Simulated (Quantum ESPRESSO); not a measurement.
# Cu₂HgGeSe₄: crystal structure

Cu₂HgGeSe₄ (space group I4̄2m, No. 121), a = 5.747 Å and c = 11.003 Å. The picture shows the structure after relaxing cell and atoms with PBEsol in Quantum ESPRESSO.

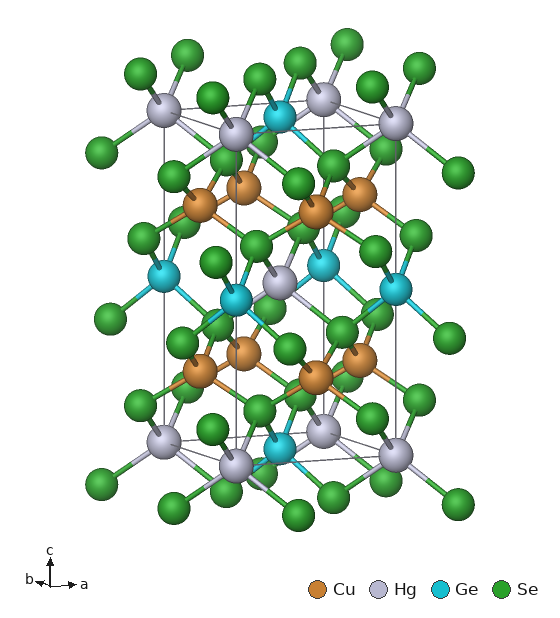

Thin lines mark the conventional cell. Atoms beyond the cell are drawn where they complete the neighbours of those inside.

## Read from the plot

1. How many Se atoms surround each Cu, and how are they arranged?
2. How many Se atoms surround each Hg, and how are they arranged?
3. How many Se atoms surround each Ge, and how are they arranged?
4. And seen from Se: to which atoms is it bound?

## Answers

1. Four Se, at the corners of a distorted tetrahedron, 2.38 Å away.
2. Four Se, at the corners of a regular tetrahedron, 2.66 Å away.
3. Four Se, at the corners of a distorted tetrahedron, 2.42 Å away.
4. To two Cu, one Ge and one Hg.

The structure is taken as given: this run doesn't tell whether it is the form that the compound takes at room conditions.

Run time: 13 min on 8 MPI ranks of Arm Neoverse V2, shared host (Quantum ESPRESSO's pw.x, cell relaxation, PBEsol, Cu2HgGeSe4, 8 atoms, k-mesh 8×8×8, cutoff 612.3 eV).

[This study's Quantum ESPRESSO runs used version 7.5.]
